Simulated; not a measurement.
# HfS3: a closer look at a trial structure, part 4 of 4

The task, for HfS3: compute bands, density of states and charges, tighten the relaxation and compute its phonons.

DFT PBE, scalar-relativistic, plane waves, PAW. The steps go on from the part before.

### Step 5. Phonons on a q mesh

input.yaml

```yaml
crystal:
  lattice:
    - [5.1538873805, 0.0, 0.0501912904]
    - [0.0, 3.6187117898, 0.0]
    - [-1.0041682338, 0.0, 9.8536654753]
  atoms:
    - { symbol: Hf, position: [0.7747295852, 0.75, 0.6403352915] }
    - { symbol: Hf, position: [0.2252704148, 0.25, 0.3596647085] }
    - { symbol: S, position: [0.4011065966, 0.75, 0.201835194] }
    - { symbol: S, position: [0.5988934034, 0.25, 0.798164806] }
    - { symbol: S, position: [0.7415271853, 0.25, 0.4516154358] }
    - { symbol: S, position: [0.2584728147, 0.75, 0.5483845642] }
    - { symbol: S, position: [0.0055704595, 0.25, 0.7987260996] }
    - { symbol: S, position: [0.9944295405, 0.75, 0.2012739004] }
basis:
  ecutwfc: 420
kpoints:
  mp_grid: { grid: [6, 8, 4] }
hamiltonian:
  xc: pbe
scf:
  occupations: { method: fixed }
output:
  eigenvalues: true
phonons:
  method: dfpt
  dielectric: true
  rigid_motions: translations
  eigenvectors: true
  qmesh: [1, 2, 1]
  temperatures: { t_max: 1000, t_step: 100 }
  qpath:
    path:
      - [0.0, 0.0, 0.0]
      - [0.0, 0.5, 0.0]
      - [0.0, 0.5, 0.5]
      - [0.0, 0.0, 0.5]
      - [0.0, 0.0, 0.0]
      - [-0.5, 0.0, 0.5]
      - [-0.5, 0.5, 0.5]
      - [0.0, 0.5, 0.0]
      - [-0.5, 0.5, 0.0]
      - [-0.5, 0.0, 0.0]
      - [0.0, 0.0, 0.0]
    npoints: 8
```

The run is started by

```
dft run input.yaml --threads 1 --pin off --max-ram 2560MiB --backend cpu --events-out ev --progress --plain --runs-dir out
```

The program printed (excerpt; [...] marks lines left out):

```text
Warning: phonons: the dynamical matrix that this run interpolates holds no multipole term above the dipole-dipole one, and a site of this crystal is no centre of inversion, so its interpolated transverse optical and acoustic branches and sound speeds can stay off near Gamma, and the [...]
Warning: RAYON_NUM_THREADS=1 ignored (pool sized by the plan → 1); use --threads N
[...]
Pseudopotentials: kind: paw
Pseudopotential: Hf, paw, valence charge 26, recommended cutoff 420 eV (normal), Hf.paw
Pseudopotential: S, paw, valence charge 6, recommended cutoff 420 eV (normal), S.paw
Functional definition: PBE
[...]
Crystal: 8 atoms, lattice volume = 183.958 Å³
[...]
WARN: field response: the 6×8×4 k-mesh looks too coarse for the field response at k = (0.0000, 0.0000, -0.5000), direct gap 1.164 eV: take ε∞, Z* and everything formed from them as unconverged in the mesh. The response there varies over an interband length of 2.34 Å as this mesh's [...]
  q = [0.0000, -0.5000, 0.0000] (star 1, 12 solved perturbations on 70 of 192 k-point pairs; hermiticity 1.87e-6, symmetrization 1.50e-13): 67.83 67.83 86.73 86.73 90.47 90.47 144.20 144.20 214.35 214.35 218.52 218.52 222.48 222.48 247.04 247.04 277.13 277.13 284.64 284.64 304.42 304.42 [...]
  sum rule: each row above includes the acoustic sum rule's correction from the zone centre's row sums; it moved no ω² by more than (1.27 cm⁻¹)²
  mesh force constants: q→R imaginary residual 0.00e0; ASR residual 1.817e-4 → 0.000e0 eV/Å²; symmetrization residual 2.132e-14 eV/Å²
  interpolated dispersion: 82 rows × 24 modes
  density of states and harmonic sums: on the 12×18×7 q-mesh, interpolated from the force constants of a 1×2×1 supercell (with the dipole–dipole term)
  largest difference from the sums on the solved wave vectors: F 3.15e-1 eV, S 4.41e-4 and C_V 1.26e-4 eV/K
[...]
```

It took 41 min on 1 thread of AMD EPYC 9R45 (Zen 5), shared host; peak memory 2.1 GiB.

From phbands.tsv, interpolated from the 1×2×1 mesh, the frequencies at the labelled points (cm⁻¹; i: imaginary):

```
point                                                                                  frequencies
    Z    68 68 87 87 90 90 144 144 214 214 218 218 222 222 247 247 277 277 285 285 304 304 500 500
    D    67 67 87 87 91 91 144 144 216 216 218 218 221 221 247 247 277 277 285 285 304 304 500 500
    B    16i ≈0 13 63 72 85 87 106 113 114 199 201 217 221 224 243 248 252 253 307 308 333 510 511
    A    52 52 53 54 87 88 103 105 112 114 198 199 219 220 243 245 248 249 287 287 316 316 508 508
    E  66 66 87 87 108 108 138 138 216 216 218 218 228 228 240 240 257 257 297 297 303 303 500 500
   C2  65 65 88 88 108 108 138 138 217 217 218 218 227 227 240 240 258 258 297 297 303 303 500 500
   Y2    51 52 53 54 87 88 104 105 113 115 198 199 219 219 243 244 248 249 287 287 316 316 508 508
```

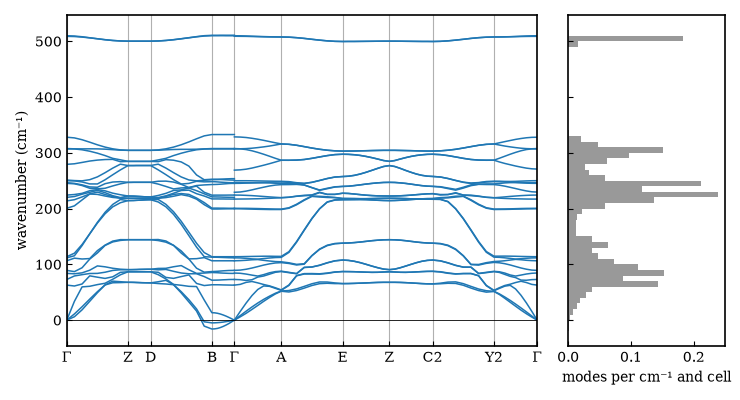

Phonon dispersion and density of states; imaginary frequencies are drawn below zero; the LO field is included.

With imaginary modes the harmonic sums leave part of the spectrum out, so they are not quoted.

### Step 6. Outcome

The summary covers parts 1 to 4.

| quantity | value |
| --- | --- |
| gap | 1.13 eV, indirect on the path |
| Bader charges | Hf +2.09, S -1.10 to -0.49 e |
| highest frequency on the q mesh (Γ without the LO field) | 510 cm⁻¹ |

In words: It has a gap of 1.13 eV, with the valence top between Y2 and Γ and the conduction bottom at B on the path. Of the projected weight, the top eV of the valence band is S 3p (82 %), and the lowest eV of the conduction band S 3p (51 %) and Hf 5d (42 %). A measured gap of HfS3 is 2.45 eV (optical; “Insulator-to-superconductor transition in quasi-one-dimensional HfS3 under pressure”, 2021, arxiv:2111.02060); the calculated 1.13 eV misses it by -1.32 eV. So large a miss can be the level of theory's own, or it may mean another phase, state or a wrong row. It is a Kohn-Sham gap, without spin-orbit coupling. Semilocal functionals usually fall short of measured gaps. Bader charges of up to 2.1 e point to polar bonding. No mode on the 1×2×1 mesh is imaginary. Between the mesh points the interpolation dips to 16i cm⁻¹, which a finer mesh would have to confirm. The q mesh is coarse, so values between its points are rough. Spin-orbit coupling is left out, which matters for the bands of Hf. Layers here are held mostly by dispersion, which this level lacks, so their spacing and the stiffness across them are unreliable there.
